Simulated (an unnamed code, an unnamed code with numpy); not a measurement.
# AgI: photoexcited carriers and the lattice, part 2 of 2

What does a dense electron–hole plasma do to the lattice of AgI? The cell was relaxed beforehand at this level; its volume lies 5.7 % under that of the starting entry.

unnamed code; DFT LDA, scalar-relativistic, plane waves, PAW.

So far. Step 3 (Ground state, excited electrons 0 e/cell): At this level the gap is 1.06 eV on the k-mesh of the self-consistent run, which can miss the band edges. The relaxed cell has a = 6.348 Å (conventional setting).

The database entry behind the starting cell differs from later determinations by our own check (about 0.3 % short), so it need not match the best structure at ambient conditions.

## 4. Phonons, excited electrons 0 e/cell

The force constants come from forces on displaced atoms.

The input, input.yaml:

```yaml
crystal:
  lattice:
    - [0.0, 3.1740116317, 3.1740116317]
    - [3.1740116317, 0.0, 3.1740116317]
    - [3.1740116317, 3.1740116317, 0.0]
  atoms:
    - { symbol: Ag, position: [0.0, 0.0, 0.0] }
    - { symbol: I, position: [0.75, 0.75, 0.75] }
kpoints:
  mp_grid: { grid: [10, 10, 10] }
hamiltonian:
  xc: lda
scf:
  occupations: { method: fermi_dirac, width: 0.026 }
  n_extra_bands: 8
output:
  eigenvalues: true
phonons:
  method: fd
  supercell: [2, 2, 2]
  temperatures: { t_max: 1000, t_step: 50 }
  qpath:
    path:
      - [[0.0, 0.0, 0.0], [-0.5, -0.5, 0.0], [-0.375, -0.375, 0.25]]
      - [[-0.375, 0.0, 0.375], [0.0, 0.0, 0.0], [0.0, 0.0, 0.5], [-0.5, -0.25, 0.25], [-0.5, -0.5, 0.0]]
    npoints: 10
```

On the command line:

```
> dft run input.yaml --threads 4 --pin off --max-ram 8192MiB --backend cpu --events-out ev --progress --plain --runs-dir out
```

Numbers of over 12 decimals in the logs are rounded to 6 here.

What it wrote:

```text
Warning: phonons: the dynamical matrix that this run interpolates holds no multipole term above the dipole-dipole one, and a site of this crystal is no centre of inversion, so its interpolated transverse optical and acoustic branches and sound speeds can stay off near Gamma, and the density of states and the thermodynamics with them. What a run solves at a wave vector of phonons.qpoints, Gamma apart, where the deck admits one, is free of this, and under fd what a larger phonons.supercell samples
[...]
Crystal: 16 atoms, lattice volume = 511.618 Å³
Basis set: ecut = 420 eV, 9841 PW (Γ)
Bands: 208, of which v1, the nominal top of the filled ones, is band 144 counted from 1 (143 counted from 0)
Symmetry: 192 space group operations
k-points: 10 of 125 (time reversal used)
[...]
SCF iter   1: F=—  HF=-118514.473407 eV  |F-HF|=—  |Δ(HF+E_count)|=         —  Δρ=1.19e-8  dr2=2.73e-13  ethr=1.00e-12  ⟨swp⟩=3.0  Hψ=4907  notcnv=0
[...]
SCF iter   2: F=-118514.473407 eV  HF=-118514.473407 eV  |F-HF|=2.91e-11  |Δ(HF+E_count)|=    0.00e0  Δρ=6.52e-9  dr2=1.06e-13  ethr=1.00e-12  ⟨swp⟩=2.0  Hψ=3497  notcnv=0
SCF 1 converged in 2 iterations: F = -118514.473407 eV  dr2 = 1.06e-13
[...]
Crystal: 2 atoms, lattice volume = 63.952 Å³
Basis set: ecut = 420 eV, 1243 PW (Γ), exchange–correlation on 64×64×64 points (8 copies of the dense FFT grid, shifted against one another)
Bands: 26, of which v1, the nominal top of the filled ones, is band 18 counted from 1 (17 counted from 0)
Symmetry: 24 space group operations
k-points: 47 of 1000 (time reversal used)
[...]
SCF iter   3: F=-14814.309176 eV  HF=-14814.309176 eV  |F-HF|=2.00e-11  |Δ(HF+E_count)|=  1.33e-10  Δρ=4.55e-7  dr2=5.86e-11  ethr=1.17e-12  ⟨swp⟩=1.0  Hψ=2925  notcnv=0
SCF 2 converged in 3 iterations: F = -14814.309176 eV  dr2 = 5.86e-11
[...]
k-points: 171 of 1000 (irreducible under 4 space group operations, time reversal used)
[...]
SCF iter   5: F=-14814.309176 eV  HF=-14814.309176 eV  |F-HF|=4.00e-11  |Δ(HF+E_count)|=  6.18e-11  Δρ=2.51e-7  dr2=5.05e-11  ethr=1.00e-12  ⟨swp⟩=8.2  Hψ=24638  notcnv=0
SCF 3 converged in 5 iterations: F = -14814.309176 eV  dr2 = 5.05e-11
NSCF: frozen V_eff on 2 k-points
DFPT response loops at Γ: preconditioner auto → none (the input reference at scf.mixing.eps_inf says where Resta's filter doesn't serve); β = 0.50; Broyden in place of MSR1
── the response to a field inside a basis, on 10×10×10 k-points: an SCF that follows is theirs, and a resumed run solves both again ──
Bands: 19, of which v1, the nominal top of the filled ones, is band 18 counted from 1 (17 counted from 0)
k-points: 110 of 1000 (irreducible under 6 space group operations, time reversal used)
[...]
Eigensolver: Dense (110 Hₖ)
SCF iter   1: F=—  HF=-14814.306090 eV  |F-HF|=—  |Δ(HF+E_count)|=         —  Δρ=1.43e-4  dr2=1.88e-6  ethr=1.00e-1
[...]
SCF iter   4: F=-14814.306090 eV  HF=-14814.306090 eV  |F-HF|=4.99e-9  |Δ(HF+E_count)|=   3.35e-8  Δρ=4.85e-6  dr2=8.66e-9  ethr=6.28e-10
SCF 1 converged in 4 iterations: F = -14814.306090 eV  dr2 = 8.66e-9
[...]
Symmetry: 4 space group operations
k-points: 27 of 125 (time reversal used)
[...]
SCF iter   8: F=-118514.473397 eV  HF=-118514.473397 eV  |F-HF|=2.91e-11  |Δ(HF+E_count)|=    0.00e0  Δρ=1.96e-8  dr2=1.98e-12  ethr=1.00e-12  ⟨swp⟩=5.0  Hψ=19116  notcnv=0
SCF 2 converged in 8 iterations: F = -118514.473397 eV  dr2 = 1.98e-12
[...]
SCF iter   8: F=-118514.473391 eV  HF=-118514.473391 eV  |F-HF|=1.46e-11  |Δ(HF+E_count)|=  2.91e-11  Δρ=2.61e-8  dr2=3.16e-12  ethr=1.00e-12  ⟨swp⟩=5.1  Hψ=19281  notcnv=0
SCF 3 converged in 8 iterations: F = -118514.473391 eV  dr2 = 3.16e-12
SCF converged after 2 iterations
Free energy (F): -118514.473407 eV
[...]
Internal energy: -118514.473407 eV  (E = F + TS)
E sigma→0 (E₀):  -118514.473407 eV
Fermi energy:    8.083384 eV
[...]
--- Band table (eV; the first three rows and the last of 10) ---
  k-point 0: bands = [... 140 lower, 6.7029, 7.5374, 7.5374, 7.5374, 8.5952, 10.0503, 10.0503, 10.0503, ... 60 higher]
  k-point 1: bands = [... 140 lower, 6.7812, 6.9525, 7.4526, 7.4526, 9.1174, 10.0609, 10.4233, 10.4233, ... 60 higher]
  k-point 2: bands = [... 140 lower, 6.9846, 6.9846, 7.2389, 7.2389, 9.7517, 10.0302, 11.0582, 11.0582, ... 60 higher]
  k-point 9: bands = [... 140 lower, 6.5549, 6.7909, 6.7909, 7.0240, 10.4830, 10.8907, 10.8907, 11.2407, ... 60 higher]
--- Phonons: 2 displaced members + reference (amplitude 0.0025 Å, Σ member SCF iterations 16) ---
  symmetry images taken by loose's conditions (phonons.symmetry_images: auto; settled by the asymmetry read); asymmetry of the core-correction force 1.3e-8 eV/Å at the most on a site, 1.6e-7 eV/Å summed over every site of the supercell
  ASR residual: 1.407e-4 → 0.000e0 eV/Å²; symmetrization residual: 1.879e-5 eV/Å²
  largest component of a force at the reference: 4.1e-17 eV/Å
  ASR residual per site (eV/Å²): 1.41e-4 2.23e-6
  Γ frequencies (cm⁻¹): 0.00 0.00 0.00 117.69 117.69 117.69
  Unit cell's response to a homogeneous field: 3 representative field directions (Σ response iterations 18)
  ε∞ (high-frequency dielectric tensor):
        5.930553     0.000000    -0.000000
        0.000000     5.930553     0.000000
       -0.000000     0.000000     5.930553
  ε⁰ (static dielectric tensor): not given — the deck does not say what the cell's rigid motions are, and on a molecule in a box or a wire the rigid rotations would enter the sum over the modes at Γ. For a crystal or a slab, whose only rigid motions are the translations, set phonons.rigid_motions: translations.
  Born effective charges Z* (e; rows j = field, columns β = displacement):
    site 0:
         1.18083    0.00000   -0.00000
        -0.00000    1.18083    0.00000
         0.00000    0.00000    1.18083
    site 1:
        -1.18083   -0.00000    0.00000
         0.00000   -1.18083   -0.00000
        -0.00000   -0.00000   -1.18083
  Z* charge neutrality: 4.021e-4 e pre-enforcement
  solved inside a basis spanned on the 10×10×10 k-mesh, on 10×10×10 k-points, its susceptibility summed on 14×14×14: ε∞ is read to err by 1.6e-2, Z* by 2.0e-2 e; Z* is corrected for what the basis lacks
  optical modes at Γ without the LO–TO term, one row a degenerate level:
      ω (cm⁻¹)  modes    IR ((D/Å)²/amu)
        117.69      3             1.6551
  optical modes at Γ + LO–TO along q̂ = [1.0000, 0.0000, 0.0000]:
      ω (cm⁻¹)  modes    IR ((D/Å)²/amu)
        117.69      2             1.1034
        130.20      1             0.5517
  optical modes at Γ + LO–TO along q̂ = [0.0000, 1.0000, 0.0000]:
      ω (cm⁻¹)  modes    IR ((D/Å)²/amu)
        117.69      2             1.1034
        130.20      1             0.5517
  optical modes at Γ + LO–TO along q̂ = [0.0000, 0.0000, 1.0000]:
      ω (cm⁻¹)  modes    IR ((D/Å)²/amu)
        117.69      2             1.1034
        130.20      1             0.5517
  density of states and harmonic sums: on the 18×18×18 q-mesh, interpolated from the force constants of a 2×2×2 supercell (with the dipole–dipole term)
  largest difference from the sums on the solved wave vectors: F 8.03e-2 eV, S 1.13e-4 and C_V 3.23e-5 eV/K
  zero-point energy: 0.032204 eV/cell   skipped modes (ω ≤ 0): 3   left out of the sums: 8.57e-5 of the cell's modes: C_V's classical limit lies that fraction below 3 k_B per atom; for a crystal, a wire or a layer, F and S can be off by more, and a phonons.interpolated_qmesh denser along its periods is the remedy for the sampling
```

Run time: 4.2 min. Hardware: 4 threads of Arm Neoverse V1, shared host; peak memory 3.8 GiB; 17 min of CPU time.

This step gave:

```yaml
free_energy: -118514.4734 eV
supercell_atoms: 16
gamma_frequencies: 0, 0, 0, 117.7, 117.7, 117.7 cm⁻¹ (negative: imaginary), no LO-TO term
eps_static_absent: rigid_motions_undeclared
lowest_on_path: 0 cm⁻¹
zero_point_energy: 0.03220 eV/cell
point_group: -43m
unstable_on_mesh: no
share_imaginary: 0
highest_frequency: 139.1 cm⁻¹
mean_frequency: 86.6 cm⁻¹
phonon_gap: 98.7, 114.1 cm⁻¹, widest gap in the spectrum
debye_temperature_moment2: 182 K, from the second moment of the spectrum
log_mean_frequency: 69.9 cm⁻¹
```

LO-TO term included. Phonon branches along the path, in cm⁻¹:

```csv
point,branch 1,branch 2,branch 3,branch 4,branch 5,branch 6
Γ,0,0,0,118,118,130
X,27,27,99,121,134,134
U,26,44,92,117,132,139
jump to K,26,44,92,117,132,139
Γ,0,0,0,118,118,130
L,20,20,84,126,126,133
W,38,40,92,114,135,138
X,27,27,99,121,134,134
```

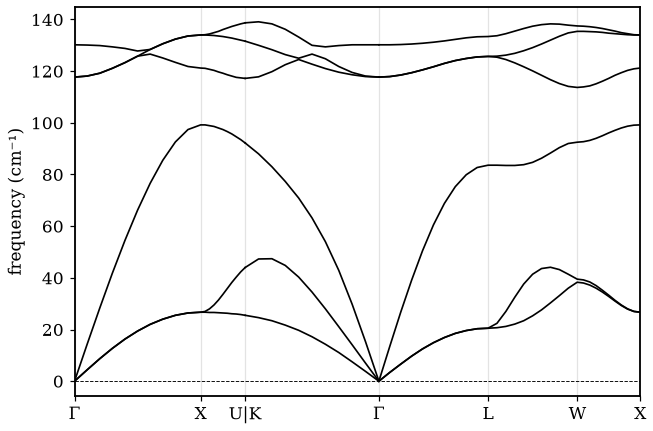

Phonon branches along the path.

The phonon density of states has structure finer than the step of the table below, so its rows give means over 10 cm⁻¹, whole bins alone (the curve runs from 1 to 139 cm⁻¹). Peaks (cm⁻¹: height): 25.0: 0.105, 83.0: 0.0639, 123.0: 0.178, 131.0: 0.162.

Tetrahedra on 18 18 18, mean over bins of 2 cm⁻¹. The phonon density of states by wavenumber; means over each step:

```csv
wavenumber (cm⁻¹),phonon density of states (1/cm⁻¹/cell)
10,0.00988
20,0.0705
30,0.0687
40,0.0487
50,0.00923
60,0.00691
70,0.0136
80,0.0374
90,0.0311
100,0.00365
110,0.00184
120,0.108
130,0.141
```

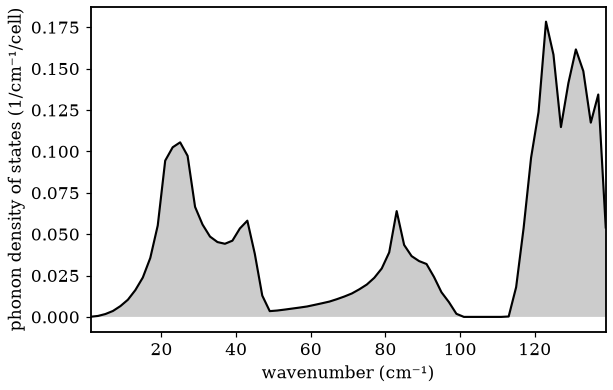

Phonon density of states against wavenumber.

## 5. Self-consistent run, excited carriers

input.yaml, the sections that differ from step 4:

```yaml
scf:
  occupations: { method: fermi_dirac, width: 0.026, conduction_electrons: 0.02 }
  n_extra_bands: 8
output:
  forces: true
  stress: true
  eigenvalues: true
  populations: true
# crystal, kpoints, hamiltonian: as in step 4
# phonons: removed
```

What it wrote:

```text
[...]
Crystal: 2 atoms, lattice volume = 63.952 Å³
Basis set: ecut = 420 eV, 1243 PW (Γ)
Bands: 27, of which v1, the nominal top of the filled ones, is band 18 counted from 1 (17 counted from 0)
Symmetry: 24 space group operations
[...]
k-points: 47 of 1000 (time reversal used)
[...]
k-point 2: bands = [... 14 lower, 4.0904, 6.0352, 7.2268, 7.2268, 9.7463, 12.8586, 13.4685, 13.4685, ... 5 higher]
  k-point 46: bands = [... 14 lower, 4.3518, 4.4393, 5.0821, 5.6458, 12.1704, 12.1746, 14.1989, 14.5562, ... 5 higher]
--- Löwdin populations: 2 sites ---
  site symbol       q [e]
     0     Ag     18.5515
     1      I     17.2895
  spilling = 0.004416 (of n_electrons = 36.000000)
[key lines of the parts left out:]
SCF converged after 8 iterations
Free energy (F): -14814.277792 eV
Fermi energy:    8.359334 (holes 7.455271, electrons 9.263397) eV
P = ⅓ Tr σ = 0.0309 GPa (0.309 kbar)
```

The job ended after 3 s (4 threads; peak memory 0.4 GiB).

## 6. Phonons, excited electrons 0.02 e/cell

input.yaml, the sections that differ from step 5:

```yaml
output:
  eigenvalues: true
phonons:
  method: fd
  supercell: [2, 2, 2]
  temperatures: { t_max: 1000, t_step: 50 }
  qpath:
    path:
      - [[0.0, 0.0, 0.0], [-0.5, -0.5, 0.0], [-0.375, -0.375, 0.25]]
      - [[-0.375, 0.0, 0.375], [0.0, 0.0, 0.0], [0.0, 0.0, 0.5], [-0.5, -0.25, 0.25], [-0.5, -0.5, 0.0]]
    npoints: 10
# crystal, kpoints, hamiltonian, scf: as in step 5
```

What it wrote:

```text
[...]
Crystal: 2 atoms, lattice volume = 63.952 Å³
Basis set: ecut = 420 eV, 1243 PW (Γ)
Bands: 27, of which v1, the nominal top of the filled ones, is band 18 counted from 1 (17 counted from 0)
Symmetry: 24 space group operations
k-points: 47 of 1000 (time reversal used)
[...]
k-point 9: bands = [... 14 lower, -46.7852, -46.7852, -46.7852, -46.7852, -46.7852, -46.7852, -46.7851, -46.7851, ... 194 higher]
[...]
ASR residual: 1.976e-4 → 0.000e0 eV/Å²; symmetrization residual: 3.862e-5 eV/Å²
  largest component of a force at the reference: 2.7e-17 eV/Å
  ASR residual per site (eV/Å²): 1.98e-4 1.93e-4
  Γ frequencies (cm⁻¹): 0.00 0.00 0.00 118.00 118.00 118.00
[...]
[key lines of the parts left out:]
SCF converged after 2 iterations
Free energy (F): -118514.222339 eV
Fermi energy:    8.359357 (holes 7.455304, electrons 9.263410) eV
```

The job ended after 3.6 min (4 threads; peak memory 3.8 GiB; 14 min of CPU time).

## 7. Self-consistent run, excited carriers

input.yaml, the sections that differ from step 6:

```yaml
scf:
  occupations: { method: fermi_dirac, width: 0.026, conduction_electrons: 0.08 }
  n_extra_bands: 8
output:
  forces: true
  stress: true
  eigenvalues: true
  populations: true
# crystal, kpoints, hamiltonian: as in step 6
# phonons: removed
```

What it wrote:

```text
[...]
Crystal: 2 atoms, lattice volume = 63.952 Å³
Basis set: ecut = 420 eV, 1243 PW (Γ)
Bands: 27, of which v1, the nominal top of the filled ones, is band 18 counted from 1 (17 counted from 0)
Symmetry: 24 space group operations
[...]
k-points: 47 of 1000 (time reversal used)
[...]
k-point 2: bands = [... 14 lower, 4.0457, 6.0004, 7.1924, 7.1924, 9.7313, 12.8445, 13.4557, 13.4557, ... 5 higher]
  k-point 46: bands = [... 14 lower, 4.3101, 4.3919, 5.0561, 5.6115, 12.1553, 12.1569, 14.1876, 14.5430, ... 5 higher]
--- Löwdin populations: 2 sites ---
  site symbol       q [e]
     0     Ag     18.5724
     1      I     17.2686
  spilling = 0.004417 (of n_electrons = 36.000000)
[key lines of the parts left out:]
SCF converged after 7 iterations
Free energy (F): -14814.141298 eV
Fermi energy:    8.557226 (holes 7.257907, electrons 9.856544) eV
P = ⅓ Tr σ = 0.1947 GPa (1.947 kbar)
```

Elapsed: 3.1 s, on 4 threads; peak memory 0.4 GiB; 12 s of CPU time.

## 8. Phonons, excited electrons 0.08 e/cell

input.yaml, the sections that differ from step 7:

```yaml
output:
  eigenvalues: true
phonons:
  method: fd
  supercell: [2, 2, 2]
  temperatures: { t_max: 1000, t_step: 50 }
  qpath:
    path:
      - [[0.0, 0.0, 0.0], [-0.5, -0.5, 0.0], [-0.375, -0.375, 0.25]]
      - [[-0.375, 0.0, 0.375], [0.0, 0.0, 0.0], [0.0, 0.0, 0.5], [-0.5, -0.25, 0.25], [-0.5, -0.5, 0.0]]
    npoints: 10
# crystal, kpoints, hamiltonian, scf: as in step 7
```

What it wrote:

```text
[...]
Crystal: 2 atoms, lattice volume = 63.952 Å³
Basis set: ecut = 420 eV, 1243 PW (Γ)
Bands: 27, of which v1, the nominal top of the filled ones, is band 18 counted from 1 (17 counted from 0)
Symmetry: 24 space group operations
k-points: 47 of 1000 (time reversal used)
[...]
k-point 9: bands = [... 14 lower, -46.8478, -46.8477, -46.8477, -46.8477, -46.8477, -46.8477, -46.8477, -46.8477, ... 194 higher]
[...]
ASR residual: 2.430e-4 → 0.000e0 eV/Å²; symmetrization residual: 4.222e-5 eV/Å²
  largest component of a force at the reference: 1.3e-17 eV/Å
  ASR residual per site (eV/Å²): 2.43e-4 2.07e-4
  Γ frequencies (cm⁻¹): 0.00 0.00 0.00 121.67 121.67 121.67
[...]
[key lines of the parts left out:]
SCF converged after 2 iterations
Free energy (F): -118513.130383 eV
Fermi energy:    8.557256 (holes 7.257949, electrons 9.856562) eV
```

The job ended after 3.4 min (4 threads; peak memory 3.8 GiB; 14 min of CPU time).

## 9. Self-consistent run, excited carriers

input.yaml, the sections that differ from step 8:

```yaml
scf:
  occupations: { method: fermi_dirac, width: 0.026, conduction_electrons: 0.2 }
  n_extra_bands: 8
output:
  forces: true
  stress: true
  eigenvalues: true
  populations: true
# crystal, kpoints, hamiltonian: as in step 8
# phonons: removed
```

What it wrote:

```text
[...]
Crystal: 2 atoms, lattice volume = 63.952 Å³
Basis set: ecut = 420 eV, 1243 PW (Γ)
Bands: 27, of which v1, the nominal top of the filled ones, is band 18 counted from 1 (17 counted from 0)
Symmetry: 24 space group operations
[...]
k-points: 47 of 1000 (time reversal used)
[...]
k-point 2: bands = [... 14 lower, 3.9629, 5.9344, 7.1258, 7.1258, 9.7033, 12.8186, 13.4322, 13.4322, ... 5 higher]
  k-point 46: bands = [... 14 lower, 4.2328, 4.3034, 5.0068, 5.5468, 12.1182, 12.1344, 14.1670, 14.5175, ... 5 higher]
--- Löwdin populations: 2 sites ---
  site symbol       q [e]
     0     Ag     18.6107
     1      I     17.2230
  spilling = 0.004619 (of n_electrons = 36.000000)
[key lines of the parts left out:]
SCF converged after 8 iterations
Free energy (F): -14813.794499 eV
Fermi energy:    8.612555 (holes 7.027979, electrons 10.197132) eV
P = ⅓ Tr σ = 0.5500 GPa (5.500 kbar)
```

The job ended after 3.4 s (4 threads; peak memory 0.4 GiB).

## 10. Phonons, excited electrons 0.2 e/cell

input.yaml, the sections that differ from step 9:

```yaml
output:
  eigenvalues: true
phonons:
  method: fd
  supercell: [2, 2, 2]
  temperatures: { t_max: 1000, t_step: 50 }
  qpath:
    path:
      - [[0.0, 0.0, 0.0], [-0.5, -0.5, 0.0], [-0.375, -0.375, 0.25]]
      - [[-0.375, 0.0, 0.375], [0.0, 0.0, 0.0], [0.0, 0.0, 0.5], [-0.5, -0.25, 0.25], [-0.5, -0.5, 0.0]]
    npoints: 10
# crystal, kpoints, hamiltonian, scf: as in step 9
```

What it wrote:

```text
[...]
Crystal: 2 atoms, lattice volume = 63.952 Å³
Basis set: ecut = 420 eV, 1243 PW (Γ)
Bands: 27, of which v1, the nominal top of the filled ones, is band 18 counted from 1 (17 counted from 0)
Symmetry: 24 space group operations
k-points: 47 of 1000 (time reversal used)
[...]
k-point 9: bands = [... 14 lower, -46.9652, -46.9652, -46.9652, -46.9652, -46.9652, -46.9651, -46.9651, -46.9651, ... 194 higher]
[...]
ASR residual: 1.409e-4 → 0.000e0 eV/Å²; symmetrization residual: 3.128e-5 eV/Å²
  largest component of a force at the reference: 3.6e-17 eV/Å
  ASR residual per site (eV/Å²): 1.43e-5 1.41e-4
  Γ frequencies (cm⁻¹): 0.00 0.00 0.00 126.70 126.70 126.70
[...]
[key lines of the parts left out:]
SCF converged after 2 iterations
Free energy (F): -118510.355991 eV
Fermi energy:    8.612554 (holes 7.027978, electrons 10.197131) eV
```

Run time: 3.6 min. Hardware: 4 threads; peak memory 3.8 GiB.

## 11. The series

This step: DFT LDA, scalar-relativistic, plane waves, PAW (unnamed code with numpy post-processing).

At the cell of the ground state; adiabatic phonons, no LO-TO term. Series, by row:

```csv
x electrons a cell held in the conduction bands (e/cell),carriers (cm^-3),pressure change (GPa),gap between the band sets (eV),Fermi level - valence top (eV),largest force component (eV/Å),highest Γ mode (cm⁻¹),lowest optical Γ mode (cm⁻¹),lowest mode off Γ (cm⁻¹)
0,0,-0.003,1.058,-,0,117.7,117.7,20.5
0.02,3.13e20,0.03,1.065,-,0,118,118,20.8
0.08,1.25e21,0.194,1.088,-,0,121.7,121.7,21.2
0.2,3.13e21,0.55,1.132,-,0,126.7,126.7,21.1
```

Table of frequency by x electrons a cell held in the conduction bands:

```csv
x electrons a cell held in the conduction bands (e/cell),highest Γ mode (cm⁻¹),lowest optical Γ mode (cm⁻¹),lowest mode off Γ (cm⁻¹)
0.0000,118,118,20.5
0.0200,118,118,20.8
0.0800,122,122,21.2
0.2000,127,127,21.1
```

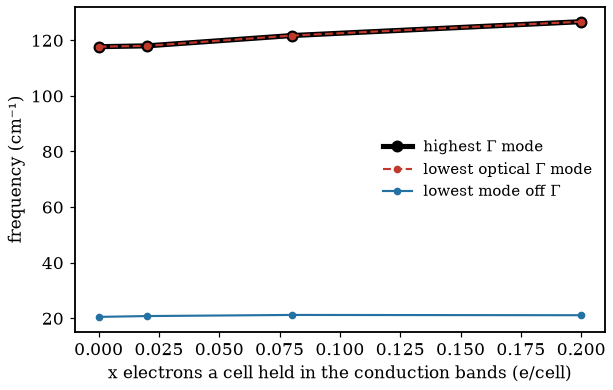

Frequency against x electrons a cell held in the conduction bands.

## 12. Summary of results

```yaml
x_electrons_a_cell_held_in_the_conduction_bands_e_cell_first_and_last: 0 and 0.2
carriers_cm_minus_3_first_and_last: 0 and 3.13e21
pressure_change_gpa_first_and_last: -0.003 and 0.55
gap_between_the_band_sets_ev_first_and_last: 1.058 and 1.132
highest_gamma_mode_cm_minus1_first_and_last: 117.7 and 126.7
lowest_optical_gamma_mode_cm_minus1_first_and_last: 117.7 and 126.7
lowest_mode_off_gamma_cm_minus1_first_and_last: 20.5 and 21.1
```

**Reading.** With 0.2 excited electrons a cell the highest zone-centre frequency rises by 7.6 %. The highest zone-centre frequency goes from 118 to 127 cm⁻¹ at the last point. The lowest frequency off the zone centre on the q-mesh stays near 20 cm⁻¹. At the last point the carriers raise the mean pressure on the clamped cell by 0.6 GPa. Frequencies are ranked by size, not followed by pattern, so where modes cross a single mode can soften far more than these figures show. The ions stay at their ground-state places. The gap column is the Kohn–Sham value and leaves out the change in screened exchange among the carriers. Electrons and holes keep separate Fermi levels, as after a light pulse and before recombination. Spin–orbit coupling is left out, which can shift and split bands of the heavier elements.

[Launcher and loader lines and one remark on files are left out of these logs.]

[Logs are printed without paths, hosts, clocks, repeated set-up lines and the standing remarks that a program may print on its own settings, such as how far it seeks lower states.]

[Hosts, paths, dates, database ids (printed as entryN), source tags and the programs' standing remarks are cut or masked in the printed files.]
